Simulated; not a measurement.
# MnTlF3: parallel and opposed starts

A self-consistent run ends on one state, which hangs on the start. Several orders of MnTlF3 are therefore started and their energies compared.

Program: an electronic-structure code. Level of theory: LDA with U = 4 eV on Mn d; plane-wave spin-polarised DFT, collinear, default PAW files, self-consistent single point. Results are calculated unless marked as measured.

### Step 1. Starting point

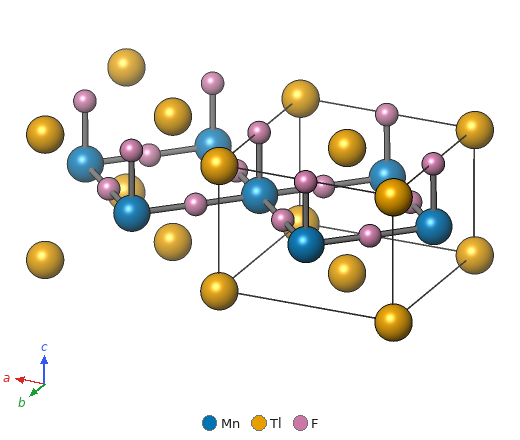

The cell as given, from a free direction (manganese blue, thallium orange, fluorine pink). 2×1×1 cells are drawn. This picture shows the conventional cell, with its axes. Some periodic images of atoms are drawn too.

### Step 2. Order 1, typed as ferro +

The first start has every moment pointing the same way.

The input, input.yaml:

```yaml
crystal:
  lattice:
    - [2.9952884979, -2.9950937515, 0.0]
    - [2.9952884979, 2.9950937515, 0.0]
    - [-0.0018581526, 0.0, 4.2336875318]
  atoms:
    - { symbol: Mn, position: [0.4977693, 0.4977693, 0.48808947], spin: 4.5 }
    - { symbol: Tl, position: [0.99551631, 0.99551631, 0.9906768] }
    - { symbol: F, position: [0.99807634, 0.49752358, 0.48642039] }
    - { symbol: F, position: [0.50078372, 0.50078372, 0.98767386] }
    - { symbol: F, position: [0.49752358, 0.99807634, 0.48642039] }
magnetization:
  spin_polarized: true
kpoints:
  mp_grid: { grid: [6, 6, 6] }
hamiltonian:
  xc: lda
  hubbard:
    sites: [{ species: Mn, l: d, u_eff: 4.0 }]
    projectors: ortho-atomic
scf:
  occupations: { method: fermi_dirac, width: 0.05 }
checkpoint:
  write: ground.run
  compress: false
  write_wavefunctions: false
  write_every: 100000
output:
  write_density: true
  write_potential: true
  elf: true
  volumetric_format: npy
```

Run with:

```console
$ dft run input.yaml --threads 4 --pin off --max-ram 8192MiB --backend cpu --events-out ev --progress --plain --runs-dir out
```

Numbers of over 12 decimals in the logs are rounded to 6 here.

Log:

```text
Engine: dft, aarch64-unknown-linux-gnu
Pseudopotentials: kind: paw
Pseudopotential: Mn, paw, valence charge 15, recommended cutoff 420 eV (normal), Mn.paw
Pseudopotential: Tl, paw, valence charge 13, recommended cutoff 420 eV (normal), Tl.paw
Pseudopotential: F, paw, valence charge 7, recommended cutoff 420 eV (normal), F.paw
Functional definition: SPW92
  exchange = slater_x
  correlation = pw_c
Crystal: 5 atoms, lattice volume = 75.962 Å³
Basis set: ecut = 420 eV, 1503 PW (Γ)
Bands: 33, of which v1, the nominal top of the filled ones, is band 25 counted from 1 (24 counted from 0)
Symmetry: 2 space group operations
Space group: Cm (ITA 8), of the structure as read, at distance tolerance 4.2e-5 Å
Magnetic group: BNS 8.32 (UNI 39), of the structure as read, at distance tolerance 4.2e-5 Å
k-points: 68 of 216 (time reversal used)
Non-local potential: Mn, projectors of the file, l = 0: 3, l = 1: 2, l = 2: 3, l = 3: 1
Non-local potential: Tl, projectors of the file, l = 0: 2, l = 1: 2, l = 2: 2, l = 3: 1
Non-local potential: F, projectors of the file, l = 0: 2, l = 1: 2, l = 2: 1
PAW form: soft (Blöchl's): semilocal exchange-correlation on the pseudo side does not see the compensation charge
PAW frozen core: Mn, regenerated for the run's functional, and the local potential with it (the file was generated under x = pbe(κ = 0.804, μ = 0.219515), c = pbe(β = 0.066725))
PAW frozen core: Tl, regenerated for the run's functional, and the local potential with it (the file was generated under x = pbe(κ = 0.804, μ = 0.219515), c = pbe(β = 0.066725))
PAW frozen core: F, regenerated for the run's functional, and the local potential with it (the file was generated under x = pbe(κ = 0.804, μ = 0.219515), c = pbe(β = 0.066725))
PAW one-centre angular grid: Mn, 590 points (default); XC on 64 Gauss nodes
PAW one-centre angular grid: Tl, 590 points (default); XC on 64 Gauss nodes
PAW one-centre angular grid: F, 110 points (default); XC on 64 Gauss nodes
Initial density: superposition of atomic densities (chi_scale 0.1, normalization cell, long waves kept (reshape's long-wave potential 0.07 eV rms))
Starting moments: Σ|m| = 4.5 μB on 1 of 5 sites
Initial wavefunctions: pseudopotential atomic-orbital guess
Functional: x = slater, c = lda
SCF iter   1: F=—  HF=-17384.205567 eV  |F-HF|=—  |Δ(HF+E_count)|=         —  Δρ=3.75e-1 (↑1.66e-1 ↓3.75e-1)  dr2=2.09e2  dr2_m=1.05e1  M=2.600 μB ∫|m|=2.601 μB  β_m=0.30  ethr=3.10e-3  ⟨swp⟩=6.2  Hψ=17503  notcnv=0  defer=4
preconditioner: auto → Kerker (q_TF=auto, 2.536 Å⁻¹)  [metal: Δε(μ)=0.002 eV  Ē_g=13.579 eV  σ=0.050 eV  W_gap=0.01  n_scr=18 (ndim 8)  ℏωp=27.3 eV  f_vac=0.000  D(μ)=10.20/eV (n_scr^D=170)]
spin=Collinear: Kerker preconditioning applied to the charge; magnetization (m = ρ↑ − ρ↓) channel mixes plain (no charge-response kernel on spin).
SCF iter   2: F=—  HF=-17370.417357 eV  |F-HF|=—  |Δ(HF+E_count)|=    1.38e1  Δρ=8.67e-2 (↑5.09e-2 ↓8.67e-2)  dr2=5.32e0  dr2_m=1.36e0  M=4.970 μB ∫|m|=4.971 μB  β_m=1.00  ethr=3.10e-3  ⟨swp⟩=4.0  Hψ=12412  notcnv=0  defer=287
preconditioner: auto → Resta (q_TF=auto, 2.536 Å⁻¹)  ε∞=4.2  [insulator: Δε(μ)=0.234 eV  Ē_g=15.339 eV  σ=0.050 eV  W_gap=0.77  n_scr=18 (ndim 8)  ℏωp=27.3 eV  f_vac=0.000  D(μ)=0.31/eV (n_scr^D=0)  ε∞_Penn≈4.2]
spin=Collinear: Resta preconditioning applied to the charge; magnetization (m = ρ↑ − ρ↓) channel mixes plain (no charge-response kernel on spin).
SCF iter   3: F=—  HF=-17369.304688 eV  |F-HF|=—  |Δ(HF+E_count)|=    1.11e0  Δρ=3.36e-2 (↑2.55e-2 ↓3.36e-2)  dr2=1.68e0  dr2_m=3.97e-2  M=5.000 μB ∫|m|=5.002 μB  β_m=1.00  ethr=3.10e-3  ⟨swp⟩=3.4  Hψ=9943  notcnv=0  defer=270
SCF iter   4: F=—  HF=-17369.496501 eV  |F-HF|=—  |Δ(HF+E_count)|=   1.92e-1  Δρ=1.83e-2 (↑1.83e-2 ↓9.22e-3)  dr2=3.00e-1  dr2_m=5.63e-2  M=5.000 μB ∫|m|=5.005 μB  β_m=0.30  ethr=3.10e-3  ⟨swp⟩=3.4  Hψ=10060  notcnv=0  defer=310
Mixer restart at iter 4: flushing history
spin-set hold released at iteration 4 (site moments contracting): the magnetisation degrees of freedom join the quasi-Newton model from the next iteration; the mixer history was flushed
SCF iter   5: F=—  HF=-17369.658556 eV  |F-HF|=—  |Δ(HF+E_count)|=   1.62e-1  Δρ=7.92e-3 (↑7.92e-3 ↓5.39e-3)  dr2=7.48e-2  dr2_m=1.81e-2  M=5.000 μB ∫|m|=5.005 μB  β_m=0.52  ethr=6.12e-4  ⟨swp⟩=2.5  Hψ=8283  notcnv=0  defer=322
SCF iter   6: F=—  HF=-17369.884101 eV  |F-HF|=—  |Δ(HF+E_count)|=   2.26e-1  Δρ=3.53e-3 (↑3.53e-3 ↓2.79e-3)  dr2=2.16e-2  dr2_m=2.91e-3  M=5.000 μB ∫|m|=5.004 μB  β_m=0.57  ethr=1.53e-4  ⟨swp⟩=2.5  Hψ=8766  notcnv=0  defer=322
SCF iter   7: F=—  HF=-17369.892187 eV  |F-HF|=—  |Δ(HF+E_count)|=   8.09e-3  Δρ=8.94e-4 (↑8.94e-4 ↓8.72e-4)  dr2=2.55e-3  dr2_m=2.17e-4  M=5.000 μB ∫|m|=5.004 μB  β_m=0.70  ethr=4.41e-5  ⟨swp⟩=2.4  Hψ=8175  notcnv=0  defer=319
SCF iter   8: F=—  HF=-17369.891395 eV  |F-HF|=—  |Δ(HF+E_count)|=   7.92e-4  Δρ=3.88e-4 (↑3.88e-4 ↓3.38e-4)  dr2=5.54e-4  dr2_m=1.28e-6  M=5.000 μB ∫|m|=5.004 μB  β_m=0.74  ethr=5.20e-6  ⟨swp⟩=2.2  Hψ=6832  notcnv=0  defer=317
SCF iter   9: F=—  HF=-17369.891255 eV  |F-HF|=—  |Δ(HF+E_count)|=   1.40e-4  Δρ=8.90e-5 (↑8.22e-5 ↓8.90e-5)  dr2=1.98e-5  dr2_m=2.05e-6  M=5.000 μB ∫|m|=5.004 μB  β_m=0.87  ethr=1.13e-6  ⟨swp⟩=2.2  Hψ=6006  notcnv=0  defer=317
SCF iter  10: F=—  HF=-17369.891248 eV  |F-HF|=—  |Δ(HF+E_count)|=   6.59e-6  Δρ=1.60e-5 (↑1.60e-5 ↓1.24e-5)  dr2=3.81e-7  dr2_m=5.76e-8  M=5.000 μB ∫|m|=5.004 μB  β_m=0.92  ethr=4.05e-8  ⟨swp⟩=2.2  Hψ=6511  notcnv=0  defer=317
iter 11 met the thresholds in force, and the SCF goes on: an eigenvalue changes by 0.96 meV, over its tolerance of 0.50 meV (output.eigenvalues, Limitations)
SCF iter  11: F=-17369.891248 eV  HF=-17369.891248 eV  |F-HF|=5.04e-8  |Δ(HF+E_count)|=   2.83e-8  Δρ=6.96e-6 (↑6.96e-6 ↓5.56e-6)  dr2=8.59e-8  dr2_m=1.93e-9  M=5.000 μB ∫|m|=5.004 μB  β_m=0.95  ethr=2.04e-10  ⟨swp⟩=8.5  Hψ=15534  notcnv=0
iter 12 met the thresholds in force, and the SCF goes on: an eigenvalue changes by 0.98 meV, over its tolerance of 0.50 meV (output.eigenvalues, Limitations)
SCF iter  12: F=-17369.891248 eV  HF=-17369.891248 eV  |F-HF|=5.75e-8  |Δ(HF+E_count)|=   4.65e-9  Δρ=5.98e-6 (↑5.93e-6 ↓5.98e-6)  dr2=6.51e-8  dr2_m=7.68e-11  M=5.000 μB ∫|m|=5.004 μB  β_m=1.00  ethr=1.75e-10  ⟨swp⟩=1.0  Hψ=12011  notcnv=0
Mixer restart at iter 12: flushing history
SCF iter  13: F=-17369.891248 eV  HF=-17369.891248 eV  |F-HF|=4.02e-7  |Δ(HF+E_count)|=   9.54e-8  Δρ=1.44e-5 (↑1.43e-5 ↓1.44e-5)  dr2=4.23e-7  dr2_m=3.09e-10  M=5.000 μB ∫|m|=5.004 μB  β_m=1.00  ethr=1.33e-10  ⟨swp⟩=2.1  Hψ=6973  notcnv=0  κ⁻¹=1.0e0(r=1)
SCF iter  14: F=-17369.891248 eV  HF=-17369.891248 eV  |F-HF|=2.47e-10  |Δ(HF+E_count)|=   1.11e-7  Δρ=3.79e-7 (↑3.79e-7 ↓2.33e-7)  dr2=2.85e-10  dr2_m=1.06e-11  M=5.000 μB ∫|m|=5.004 μB  ethr=1.33e-10  ⟨swp⟩=1.0  Hψ=11992  notcnv=0
SCF 1 converged in 14 iterations: F = -17369.891248 eV  dr2 = 2.85e-10
  greatest PAW one-centre occupation: 1.005 electrons in one spin orbital (limit 2), on the Mn atom at site 0 (counted from 0), in its partial waves of l = 1
SCF converged after 14 iterations
an eigenvalue changed by more than its tolerance at an iteration that met the thresholds in force, so the SCF went on 2 times, its first undamped step at iteration 12: the last check found none over its tolerance
Magnetization: 5.0000 μB (27.0000 up, 22.0000 down)
Absolute magnetization: 5.0036 μB (∫|ρ↑−ρ↓|, with the PAW one-centre terms)
Spin contamination: 0.0036 ħ² per cell (⟨S²⟩ above its minimum at these occupations)
Per-site moments (μB) at R_I (Å): [(4.220291, 0.872501), (-0.000899247, 1.222549), (0.054788, 0.873110), (0.054818, 0.872501), (0.054788, 0.873110)]
Free energy (F): -17369.891248 eV
Harris-Foulkes:  -17369.891248 eV  (|F-HF|=2.47e-10)
Internal energy: -17369.891248 eV  (E = F + TS)
E sigma→0 (E₀):  -17369.891248 eV
Fermi energy:    7.969042 eV
--- Per-component energies (eV) ---
  E_band       = -434.198278
  E_kinetic    = 1242.270287
  E_local      = -5085.718026  (includes V_loc(G=0)·N_el)
  E_nonlocal   = 809.486335
  E_hartree    = 1988.238046
  E_xc         = -571.122399
  E_vxc        = -584.907263  (∫ρ·V_xc dr)
  E_hubbard    = 0.475125  (on-site DFT+U / exact-exchange correction)
  E_vhub       = -9.490156  (the Hubbard potential's part of the band-sum identity)
  E_paw        = -11678.414394  (= ΣΔE_a)
  E_vpaw       = -782.320652  (= ΣTr[D̂ρ^β])
  E_aug_tail   = 0.006014  (compensation charges beyond the density's cutoff)
  E_ewald      = -4075.694383
  E_core_change = 0.582147  (= ΣΔE_core)
  E_smearing   = -0.000000  (= −TS)
  E_closure    = 0.000000  (closes the sum)
  Σ components = -17369.891248   (vs F -17369.891248, Δ=0.00e0)
--- Band table (eV; the first three rows and the last of 136) ---
  k-point 0 ↑: bands = [... 21 lower, 3.0398, 3.3440, 3.3445, 3.3485, 4.0275, 4.0305, 11.9900, 13.1782, ... 4 higher]
  k-point 1 ↑: bands = [... 21 lower, 3.3425, 3.3759, 3.8088, 3.8096, 4.0282, 4.6791, 11.2636, 13.1163, ... 4 higher]
  k-point 2 ↑: bands = [... 21 lower, 3.3403, 4.0292, 4.2576, 4.2652, 4.2956, 5.3447, 9.8362, 12.9881, ... 4 higher]
  k-point 67 ↓: bands = [... 21 lower, 3.6286, 11.5339, 11.5359, 11.5367, 12.2950, 12.2969, 12.2974, 13.1591, ... 4 higher]
Occupation matrices written to <dir>
```

It took 15 s on 4 threads of Arm Neoverse V2, shared host; peak memory 0.55 GiB.

In the SCF lines HF is the Harris–Foulkes energy and dr2 the Hartree energy of the density residual, in eV; the loop may stop once dr2 is under the threshold and the program's other checks hold. Hψ counts applications of the Hamiltonian.

Site moment by atom:

```csv
atom,site moment (μB)
Mn1,4.22
Tl2,0.00
F3,0.05
F4,0.05
F5,0.05
```

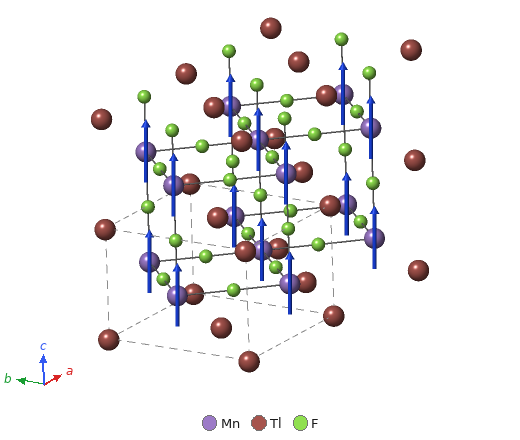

Site moment as arrows, the longest 4.22 μB. Up and down stand for the sign. Arrows give size and sign along the axis of quantisation, drawn up and down the page. 2×1×2 conventional cells are drawn. Some periodic images of atoms are drawn too.

The run ends ferromagnetic, with moments up to 4.22 μB.

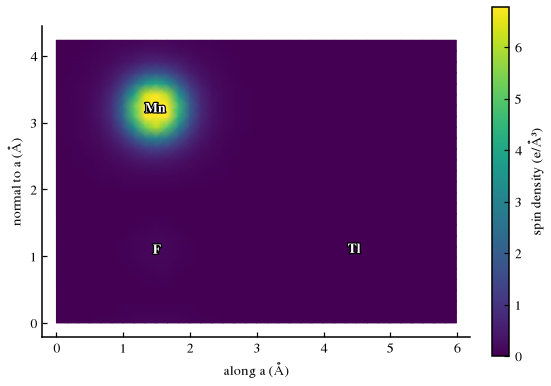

Spin density in the ac plane of the conventional cell at fractional y = 0.000, with atoms of Mn and Tl and F within 0.2 Å of it. The map starts off the cell's origin, so that atoms lie inside it.

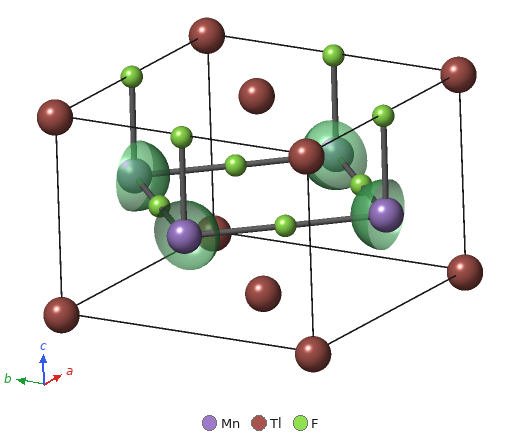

Surface of spin density = 0.64 e/Å³, which holds about 70 % of the integral of its size.

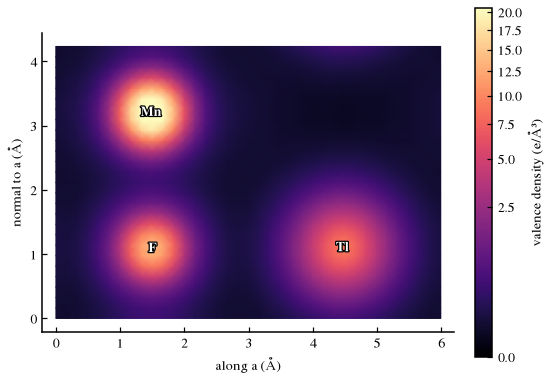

Valence density in the ac plane of the conventional cell at fractional y = 0.000, with atoms of Mn and Tl and F within 0.2 Å of it. It is the smooth field of the valence electrons, not physical close to the nuclei. The map starts off the cell's origin, so that atoms lie inside it. The colour scale is stretched toward low values.

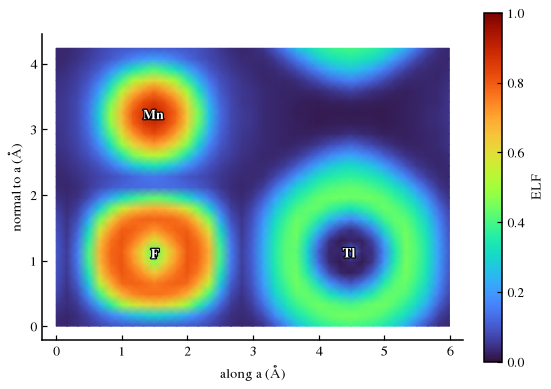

ELF in the ac plane of the conventional cell at fractional y = 0.000, with atoms of Mn and Tl and F within 0.2 Å of it. It is the smooth field of the valence electrons, not physical close to the nuclei. The map starts off the cell's origin, so that atoms lie inside it.

### Step 3. Order 2, typed as antiferro q=(1/2,1/2,1/2) +−

Wavevectors q are in fractions of the reciprocal vectors of the first cell as typed.

Now an order with opposed moments, at the same cutoff and smearing.

To compare like with like, the orbital state of the lowest run so far is carried over.

This order needs a doubled cell of 10 atoms.

The input, input.yaml:

```yaml
crystal:
  lattice:
    - [5.9905769958, -5.990187503, 0.0]
    - [5.9905769958, 0.0, 0.0]
    - [2.9934303453, -2.9950937515, 4.2336875318]
  atoms:
    - { symbol: Mn, position: [0.755955265, 0.4977693, 0.48808947], spin: 4.5 }
    - { symbol: Mn, position: [0.255955265, 0.4977693, 0.48808947], spin: -4.5 }
    - { symbol: Tl, position: [0.5046616, 0.99551631, 0.9906768] }
    - { symbol: Tl, position: [0.0046616, 0.99551631, 0.9906768] }
    - { symbol: F, position: [0.007066185, 0.49752358, 0.48642039] }
    - { symbol: F, position: [0.507066185, 0.49752358, 0.48642039] }
    - { symbol: F, position: [0.50616307, 0.50078372, 0.98767386] }
    - { symbol: F, position: [0.00616307, 0.50078372, 0.98767386] }
    - { symbol: F, position: [0.506513425, 0.99807634, 0.48642039] }
    - { symbol: F, position: [0.006513425, 0.99807634, 0.48642039] }
magnetization:
  spin_polarized: true
kpoints:
  mp_grid: { grid: [3, 6, 6] }
hamiltonian:
  xc: lda
  hubbard:
    occupation_matrices:
      a0_more:
        matrix:
          - [0.9941, 0.0, 0.0, 0.0, 0.0]
          - [0.0, 0.998, 0.0, 0.0, 0.0]
          - [0.0, 0.0, 0.998, 0.0, 0.0]
          - [0.0, 0.0, 0.0, 0.998, 0.0]
          - [0.0, 0.0, 0.0, 0.0, 0.9942]
      a0_less:
        matrix:
          - [0.078, 0.0, 0.0, 0.0, 0.0]
          - [0.0, 0.0268, 0.0, 0.0, 0.0]
          - [0.0, 0.0, 0.0268, 0.0, 0.0]
          - [0.0, 0.0, 0.0, 0.0267, 0.0]
          - [0.0, 0.0, 0.0, 0.0, 0.0779]
    sites:
      - { site: 0, l: d, u_eff: 4.0, starting_ns: [{ spin: up, occupation_matrix: a0_more }, { spin: down, occupation_matrix: a0_less }] }
      - { site: 1, l: d, u_eff: 4.0, starting_ns: [{ spin: up, occupation_matrix: a0_less }, { spin: down, occupation_matrix: a0_more }] }
    projectors: ortho-atomic
scf:
  occupations: { method: fermi_dirac, width: 0.05 }
  lower_state_search: "off"
checkpoint:
  write: ground.run
  compress: false
  write_wavefunctions: false
  write_every: 100000
```

Log:

```text
[...]
Crystal: 10 atoms, lattice volume = 151.925 Å³
Basis set: ecut = 420 eV, 2975 PW (Γ)
Bands: 65, of which v1, the nominal top of the filled ones, is band 49 counted from 1 (48 counted from 0)
Symmetry: 2 space group operations
[...]
k-points: 34 of 108 (time reversal used)
[...]
Starting moments: Σ|m| = 9 μB on 2 of 10 sites
Starting magnetic order: antiferromagnet; a translation exchanges its spin sublattices: spin-degenerate at every k-point
[...]
SCF iter   1: F=—  HF=-34768.654967 eV  |F-HF|=—  |Δ(HF+E_count)|=         —  Δρ=2.77e-1 (↑2.77e-1 ↓2.77e-1)  dr2=3.89e2  dr2_m=1.72e1  M=0.000 μB ∫|m|=3.397 μB  β_m=0.30  ethr=3.10e-3  ⟨swp⟩=5.3  Hψ=7774  notcnv=0  defer=59
[...]
SCF iter  13: F=-34739.836493 eV  HF=-34739.836493 eV  |F-HF|=2.94e-9  |Δ(HF+E_count)|=   2.61e-8  Δρ=1.21e-6 (↑1.21e-6 ↓1.21e-6)  dr2=8.28e-9  dr2_m=4.51e-12  M=0.000 μB ∫|m|=9.632 μB  ethr=1.02e-10  ⟨swp⟩=2.3  Hψ=3774  notcnv=0
SCF 1 converged in 13 iterations: F = -34739.836493 eV  dr2 = 8.28e-9
[...]
SCF converged after 13 iterations
Magnetization: 0.0000 μB (49.0000 up, 49.0000 down)
Absolute magnetization: 9.6360 μB (∫|ρ↑−ρ↓|, with the PAW one-centre terms)
[...]
Per-site moments (μB) at R_I (Å): [(4.198907, 0.872501), (-4.198907, 0.872501), (-1.747539725949564e-7, 1.222549), (1.7475397259355933e-7, 1.222549), (-0.000262193, 0.873110), (0.000262193, 0.873110), (0.000350898, 0.872501), (-0.000350898, 0.872501), (-0.000262193, 0.873110), (0.000262193, 0.873110)]
Free energy (F): -34739.836493 eV
[...]
Internal energy: -34739.836493 eV  (E = F + TS)
E sigma→0 (E₀):  -34739.836493 eV
Fermi energy:    7.449192 eV
[...]
--- Specified on-site occupations, and those of the state reported ---
  electrons in the specified blocks: 10.4370 specified, 10.4649 found
  site 0 (l=d) ↓: largest change of an orbital's occupation 0.0062; electrons 0.2362 specified, 0.2505 found; spectral distance 0.0088
  site 1 (l=d) ↑: largest change of an orbital's occupation 0.0062; electrons 0.2362 specified, 0.2505 found; spectral distance 0.0088
[...]
Occupation matrices written to <dir>
```

Run time: 10 s. Hardware: 4 threads; peak memory 0.84 GiB.

Site moment by atom:

```csv
atom,site moment (μB)
Mn1,4.20
Mn2,-4.20
Tl3,0.00
Tl4,0.00
F5,0.00
F6,0.00
F7,0.00
F8,0.00
F9,0.00
F10,0.00
```

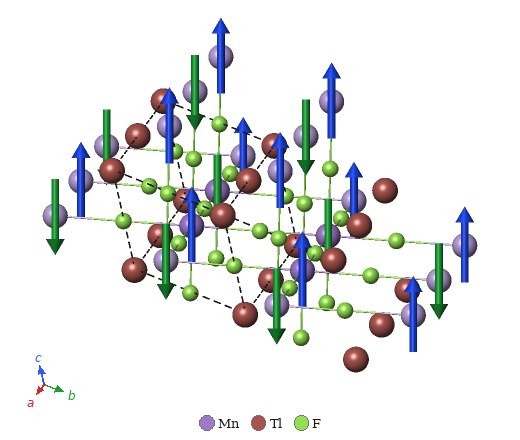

Site moment as arrows, the longest 4.20 μB. Up and down stand for the sign. Arrows give size and sign along the axis of quantisation, drawn up and down the page. The two directions have two colours. 1×2×1 cells are drawn. Some periodic images of atoms are drawn too.

The run ends antiferromagnetic, with moments up to 4.20 μB, 5.40 meV an atom below the first run in free energy.

(Part 1 of 2 ends here.)

[Logs and program files are shortened in this print: banners, set-up blocks, solver, clock and traceback lines can be left out without a mark of their own.]

[Logs are printed without paths, hosts, clocks, repeated set-up lines and the standing remarks that a program may print on its own settings, such as how far it seeks lower states.]

[Hosts, paths, dates, database ids (printed as entryN), source tags and the programs' standing remarks are cut or masked in the printed files.]

[Where a cell is said to come from a database of computed structures, the database is the Materials Project.]
